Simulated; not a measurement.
# CsPb2Cl5 (I4/mcm): band gap by G0W0 on LDA

Wanted: the gap of CsPb2Cl5 (I4/mcm) with a many-body correction, and the time that it takes.

Program: an electronic-structure code. Level of theory: LDA, then G0W0 on it, plane waves, PAW. Results are calculated unless marked as measured.

## (1) The starting structure

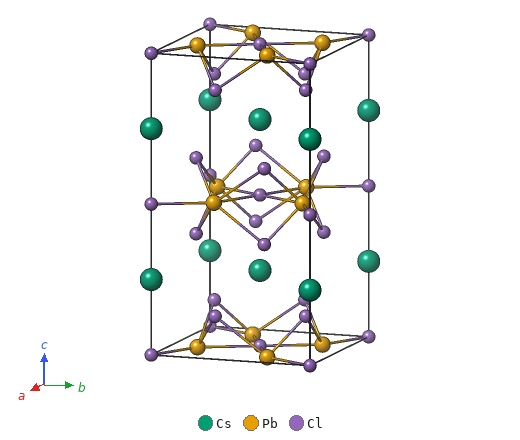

The starting structure, seen slightly off an axis (caesium teal, lead orange, chlorine purple). This picture shows the conventional cell, with its axes. Some periodic images of atoms are drawn too.

As a file:

```cif
data_structure
_symmetry_space_group_name_H-M 'P 1'
_symmetry_Int_Tables_number 1
_cell_length_a 9.3204
_cell_length_b 9.3204
_cell_length_c 9.3204
_cell_angle_alpha 128.441
_cell_angle_beta 128.441
_cell_angle_gamma 75.911
_cell_volume 483.00
loop_
_atom_site_label
_atom_site_type_symbol
_atom_site_fract_x
_atom_site_fract_y
_atom_site_fract_z
_atom_site_occupancy
Cs1 Cs 0.25000 0.25000 0.00000 1
Cs2 Cs 0.75000 0.75000 0.00000 1
Pb3 Pb 0.33162 0.16838 0.50000 1
Pb4 Pb 0.16838 0.66838 0.83676 1
Pb5 Pb 0.66838 0.83162 0.50000 1
Pb6 Pb 0.83162 0.33162 0.16324 1
Cl7 Cl 0.28050 0.47070 0.50000 1
Cl8 Cl 0.47070 0.97070 0.19020 1
Cl9 Cl 0.97070 0.78050 0.50000 1
Cl10 Cl 0.78050 0.28050 0.80980 1
Cl11 Cl 0.21950 0.71950 0.19020 1
Cl12 Cl 0.02930 0.21950 0.50000 1
Cl13 Cl 0.52930 0.02930 0.80980 1
Cl14 Cl 0.71950 0.52930 0.50000 1
Cl15 Cl 0.00000 0.00000 0.00000 1
Cl16 Cl 0.50000 0.50000 0.00000 1
```

The cell and positions come from the Crystallography Open Database and are kept as given unless a step says otherwise. Spin-orbit coupling is left out unless a step names it. The default PAW set here is soft_2. Its files were made with PBE.

## (2) Bands along the symmetry lines

Levels along a band path and on the mesh show where this functional puts the band edges.

This step: DFT, LDA, plane waves, PAW.

Contents of input.yaml:

```yaml
crystal:
  lattice:
    - [-4.0535, 4.0535, 7.349]
    - [4.0535, -4.0535, 7.349]
    - [4.0535, 4.0535, -7.349]
  atoms:
    - { symbol: Cs, position: [0.25, 0.25, 0.0] }
    - { symbol: Cs, position: [0.75, 0.75, 0.0] }
    - { symbol: Pb, position: [0.33162, 0.16838, 0.5] }
    - { symbol: Pb, position: [0.16838, 0.66838, 0.83676] }
    - { symbol: Pb, position: [0.66838, 0.83162, 0.5] }
    - { symbol: Pb, position: [0.83162, 0.33162, 0.16324] }
    - { symbol: Cl, position: [0.2805, 0.4707, 0.5] }
    - { symbol: Cl, position: [0.4707, 0.9707, 0.1902] }
    - { symbol: Cl, position: [0.9707, 0.7805, 0.5] }
    - { symbol: Cl, position: [0.7805, 0.2805, 0.8098] }
    - { symbol: Cl, position: [0.2195, 0.7195, 0.1902] }
    - { symbol: Cl, position: [0.0293, 0.2195, 0.5] }
    - { symbol: Cl, position: [0.5293, 0.0293, 0.8098] }
    - { symbol: Cl, position: [0.7195, 0.5293, 0.5] }
    - { symbol: Cl, position: [0.0, 0.0, 0.0] }
    - { symbol: Cl, position: [0.5, 0.5, 0.0] }
kpoints:
  mp_grid: { grid: [4, 4, 4] }
  band_path:
    path:
      - [[0.0, 0.0, 0.0], [0.0, 0.0, 0.5], [0.25, 0.25, 0.25], [0.0, 0.5, 0.0], [0.0, 0.0, 0.0], [0.5, 0.5, -0.5], [0.32605782, 0.67394218, -0.32605782]]
      - [[-0.32605782, 0.32605782, 0.32605782], [0.0, 0.0, 0.0]]
      - [[0.0, 0.0, 0.5], [-0.15211564, 0.15211564, 0.5]]
      - [[0.5, 0.5, -0.15211564], [0.5, 0.5, -0.5]]
    npoints: 10
hamiltonian:
  xc: lda
scf:
  occupations: { method: fermi_dirac, width: 0.02 }
  n_extra_bands: 9
output:
  eigenvalues: true
  write_density: true
  write_potential: true
  elf: true
  volumetric_format: npy
```

Launch:

```sh
$ dft run input.yaml --threads 3 --pin off --max-ram 92160MiB --backend cuda --events-out ev --progress --plain --runs-dir out --devices 1 --max-vram 13GiB  # rebuilt from the run's record
```

Numbers of over 12 decimals in the logs are rounded to 6 here.

What it wrote:

```text
scf.n_extra_bands = 9 over 72 filled bands (N_el = 144.0): the run solves 81 bands
GPUs: using 1 of 1 available (devices: 1).
Engine: dft, x86_64-unknown-linux-gnu
Pseudopotentials: kind: paw
Pseudopotential: Cs, paw, valence charge 9, recommended cutoff 420 eV (normal), Cs.paw
Pseudopotential: Pb, paw, valence charge 14, recommended cutoff 420 eV (normal), Pb.paw
Pseudopotential: Cl, paw, valence charge 7, recommended cutoff 420 eV (normal), Cl.paw
Functional definition: SPW92
  exchange = slater_x
  correlation = pw_c
device memory: the entry about to start is reckoned to put 6.9 GiB on a device that reports 58.1 GiB free (of which the cap on the GPU budget leaves the run 13.0 GiB)
GPU FFT provider: cuFFT
GPU libraries: cuBLAS 13.8.2, cuFFT 12.4.0, cuSOLVER 12.3.4
Crystal: 16 atoms, lattice volume = 483.002 Å³
Basis set: ecut = 420 eV, 9485 PW (Γ)
Bands: 81, of which v1, the nominal top of the filled ones, is band 72 counted from 1 (71 counted from 0)
Symmetry: 16 space group operations
Space group: I4/mcm (ITA 140), of the structure as read, at distance tolerance 7.8e-5 Å
k-points: 13 of 64
Non-local potential: Cs, projectors of the file, l = 0: 3, l = 1: 2, l = 2: 2, l = 3: 2
Non-local potential: Pb, projectors of the file, l = 0: 2, l = 1: 2, l = 2: 2, l = 3: 2
Non-local potential: Cl, projectors of the file, l = 0: 2, l = 1: 2, l = 2: 2
PAW form: soft (Blöchl's): semilocal exchange-correlation on the pseudo side does not see the compensation charge
PAW frozen core: Cs, regenerated for the run's functional, and the local potential with it (the file was generated under x = pbe(κ = 0.804, μ = 0.219515), c = pbe(β = 0.066725))
PAW frozen core: Pb, regenerated for the run's functional, and the local potential with it (the file was generated under x = pbe(κ = 0.804, μ = 0.219515), c = pbe(β = 0.066725))
PAW frozen core: Cl, regenerated for the run's functional, and the local potential with it (the file was generated under x = pbe(κ = 0.804, μ = 0.219515), c = pbe(β = 0.066725))
PAW one-centre angular grid: Cs, 194 points (default); XC on 64 Gauss nodes
PAW one-centre angular grid: Pb, 590 points (default); XC on 64 Gauss nodes
PAW one-centre angular grid: Cl, 110 points (default); XC on 64 Gauss nodes
Initial density: superposition of atomic densities (neutral atoms: chi_scale 0, normalization atom), corrected by the library's trained network
Initial wavefunctions: pseudopotential atomic-orbital guess
GPU buffer pool allocated for 262144 grid points (all kernels)
GPU transforms: local potential and band sums: pruned to the plane-wave sphere, on 64×64×64
Functional: x = slater, c = lda
SCF iter   1: F=—  HF=-67881.797988 eV  |F-HF|=—  |Δ(HF+E_count)|=         —  Δρ=6.31e-3  dr2=2.36e-1  ethr=1.77e-3  ⟨swp⟩=8.6  Hψ=5049  notcnv=0
preconditioner: auto → Resta (q_TF=auto, 2.230 Å⁻¹)  ε∞=3.6  [insulator: Δε(μ)=3.475 eV  Ē_g=12.499 eV  σ=0.020 eV  W_gap=1.00  n_scr=88 (ndim 8)  ℏωp=20.3 eV  f_vac=0.077  D(μ)=0.00/eV (n_scr^D=0)  ε∞_Penn≈3.6]
SCF iter   2: F=—  HF=-67881.732935 eV  |F-HF|=—  |Δ(HF+E_count)|=   6.51e-2  Δρ=2.86e-3  dr2=3.21e-2  ethr=1.64e-4  ⟨swp⟩=2.2  Hψ=2272  notcnv=0  defer=30
SCF iter   3: F=—  HF=-67881.723706 eV  |F-HF|=—  |Δ(HF+E_count)|=   9.23e-3  Δρ=7.73e-4  dr2=2.83e-3  ethr=2.23e-5  ⟨swp⟩=2.3  Hψ=1687  notcnv=0  defer=30
SCF iter   4: F=—  HF=-67881.723178 eV  |F-HF|=—  |Δ(HF+E_count)|=   5.27e-4  Δρ=1.29e-4  dr2=1.20e-4  ethr=1.97e-6  ⟨swp⟩=2.3  Hψ=1529  notcnv=0  defer=30
SCF iter   5: F=—  HF=-67881.723253 eV  |F-HF|=—  |Δ(HF+E_count)|=   7.44e-5  Δρ=3.47e-5  dr2=8.27e-6  ethr=8.33e-8  ⟨swp⟩=2.0  Hψ=1906  notcnv=0  defer=30
SCF iter   6: F=—  HF=-67881.723519 eV  |F-HF|=—  |Δ(HF+E_count)|=   2.66e-4  Δρ=1.25e-5  dr2=1.23e-6  ethr=5.74e-9  ⟨swp⟩=2.0  Hψ=1773  notcnv=0  defer=30
SCF iter   7: F=-67881.723519 eV  HF=-67881.723519 eV  |F-HF|=7.64e-9  |Δ(HF+E_count)|=   1.02e-7  Δρ=2.84e-6  dr2=4.47e-8  ethr=6.94e-11  ⟨swp⟩=7.9  Hψ=4123  notcnv=0
SCF 1 converged in 7 iterations: F = -67881.723519 eV  dr2 = 4.47e-8
  greatest PAW one-centre occupation: 0.982 electrons in one spin orbital (limit 2), on the Pb atom at site 5 (counted from 0), in its partial waves of l = 2
device memory: the entry about to start is reckoned to put 5.8 GiB on a device that reports 52.5 GiB free (of which the cap on the GPU budget leaves the run 13.0 GiB)
NSCF: frozen V_eff on 94 k-points
SCF converged after 7 iterations
Free energy (F): -67881.723519 eV
Harris-Foulkes:  -67881.723519 eV  (|F-HF|=7.64e-9)
Internal energy: -67881.723519 eV  (E = F + TS)
E sigma→0 (E₀):  -67881.723519 eV
Fermi energy:    5.009538 eV
--- Per-component energies (eV) ---
  E_band       = -689.114534
  E_kinetic    = 3037.582631
  E_local      = -9219.550396  (includes V_loc(G=0)·N_el)
  E_nonlocal   = 1784.100359
  E_hartree    = 3530.990406
  E_xc         = -2281.385574
  E_vxc        = -2001.103117  (∫ρ·V_xc dr)
  E_paw        = -56455.144488  (= ΣΔE_a)
  E_vpaw       = -1352.132639  (= ΣTr[D̂ρ^β])
  E_aug_tail   = 0.001173  (compensation charges beyond the density's cutoff)
  E_ewald      = -8280.452805
  E_core_change = 2.135175  (= ΣΔE_core)
  E_smearing   = -0.000000  (= −TS)
  E_closure    = -0.000000  (closes the sum)
  Σ components = -67881.723519   (vs F -67881.723519, Δ=0.00e0)
--- Band table (eV; the first three rows and the last of 13) ---
  k-point 0: bands = [... 68 lower, 2.6607, 2.6728, 2.9403, 2.9403, 6.8191, 7.1620, 7.2695, 7.4374, ... 5 higher]
  k-point 1: bands = [... 68 lower, 2.6440, 2.8262, 2.9254, 3.1013, 6.9307, 7.2850, 7.3761, 7.7002, ... 5 higher]
  k-point 2: bands = [... 68 lower, 2.9297, 2.9498, 2.9747, 3.0652, 6.8774, 6.8953, 7.4850, 7.5310, ... 5 higher]
  k-point 12: bands = [... 68 lower, 2.7629, 2.8870, 2.9604, 2.9604, 6.7854, 6.8629, 7.0178, 7.4014, ... 5 higher]
```

The job ended after 12 s (1 × NVIDIA H100 80GB HBM3 (shared by 6 runs) with 3 threads of AMD EPYC 7R13 (Zen 3), shared host; peak memory 1.2 GiB).

This step gave:

| Item | Value |
| --- | --- |
| filled bands | 72 |
| gap | 3.585 eV |
| valence top at | k = (-0.261, 0.261, 0.261) |
| conduction bottom at | M |
| least direct gap | 3.753 eV |

Over mesh and path the gap is 3.585 eV, from k = (-0.261, 0.261, 0.261) to k = (0.500, 0.500, -0.500). The least direct gap found is 3.753 eV, at k = (0.000, 0.000, 0.350). On the 4×4×4 mesh alone the same run gives 3.587 eV, so that mesh misses an edge of LDA: 3.587 − 3.585 = +0.002 eV.

Electronic bands along the path, in eV, zero at the top of the highest nominally filled band:

| point | band 69 | band 70 | band 71 | band 72 | band 73 | band 74 | band 75 | band 76 |
| --- | --- | --- | --- | --- | --- | --- | --- | --- |
| Γ | -0.54 | -0.53 | -0.26 | -0.26 | 3.62 | 3.96 | 4.07 | 4.24 |
| X | -0.27 | -0.25 | -0.23 | -0.13 | 3.68 | 3.70 | 4.28 | 4.33 |
| P | -0.24 | -0.24 | -0.18 | -0.18 | 3.69 | 3.69 | 4.38 | 4.38 |
| N | -0.53 | -0.53 | -0.03 | -0.03 | 4.24 | 4.24 | 4.31 | 4.31 |
| Γ | -0.54 | -0.53 | -0.26 | -0.26 | 3.62 | 3.96 | 4.07 | 4.24 |
| M | -0.44 | -0.31 | -0.24 | -0.24 | 3.59 | 3.66 | 3.82 | 4.20 |
| S | -0.58 | -0.42 | -0.06 | -0.02 | 4.02 | 4.12 | 4.23 | 4.37 |
| jump to S0 | -0.58 | -0.42 | -0.06 | -0.02 | 4.02 | 4.12 | 4.23 | 4.37 |
| Γ | -0.54 | -0.53 | -0.26 | -0.26 | 3.62 | 3.96 | 4.07 | 4.24 |
| jump to X | -0.27 | -0.25 | -0.23 | -0.13 | 3.68 | 3.70 | 4.28 | 4.33 |
| R | -0.51 | -0.24 | -0.21 | -0.03 | 3.73 | 3.87 | 4.18 | 4.50 |
| jump to G | -0.51 | -0.24 | -0.21 | -0.03 | 3.73 | 3.87 | 4.18 | 4.50 |
| M | -0.44 | -0.31 | -0.24 | -0.24 | 3.59 | 3.66 | 3.82 | 4.20 |

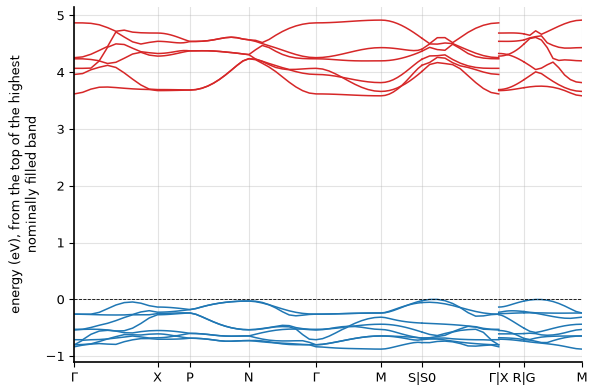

Electronic bands along the path; lines of filled and empty bands in two colours.

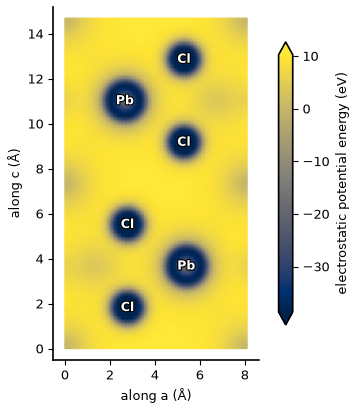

Electrostatic potential energy in the ac plane of the conventional cell at fractional y = 0.155, with atoms of Pb and Cl within 0.2 Å of it. With pseudopotentials it is smooth inside the atoms' cores, unlike the true potential. The map starts off the cell's origin, so that atoms lie inside it.

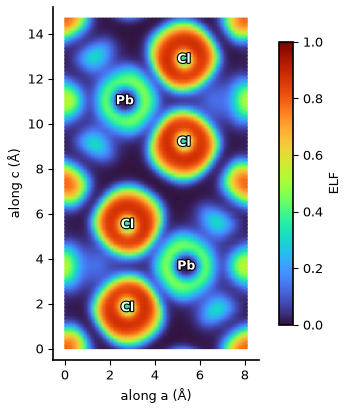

ELF in the ac plane of the conventional cell at fractional y = 0.155, with atoms of Pb and Cl within 0.2 Å of it. It is the smooth field of the valence electrons, not physical close to the nuclei. The map starts off the cell's origin, so that atoms lie inside it.

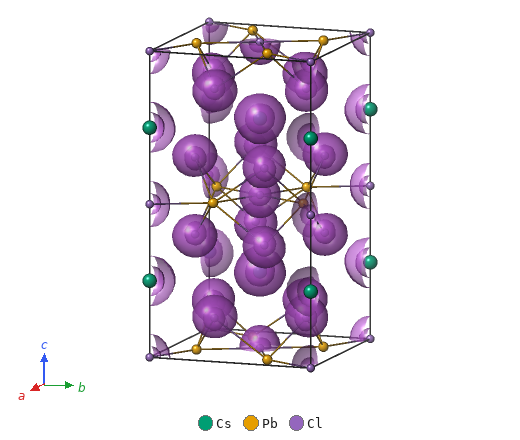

Surface of ELF = 0.81.

(Part 1 of 3 ends here.)

[Paths, hosts, dates, memory and timing lines, banners, echoed tables and standing remarks are left out of the program output.]

[Logs are printed without paths, hosts, clocks, repeated set-up lines and the standing remarks that a program may print on its own settings, such as how far it seeks lower states.]

[Runs of the session that timed out or met a known fault of the program may be left out.]

[Cells called generated may have been cut or substituted from an entry of the Crystallography Open Database or the Materials Project.]

[Hosts, paths, dates, database ids (printed as entryN), source tags and the programs' standing remarks are cut or masked in the printed files.]

[Where an RPA ε∞ is given, it is that of the G0W0 mesh and is not shown converged in it. Names of k-points follow the symmetry that the program found, which can be lower than the space group named. Band edges on a path are those of the sampled points; other points can move an edge, and change direct to indirect where valleys lie close.]

[Hybrid gaps are those of their k-mesh and are not shown converged in it.]
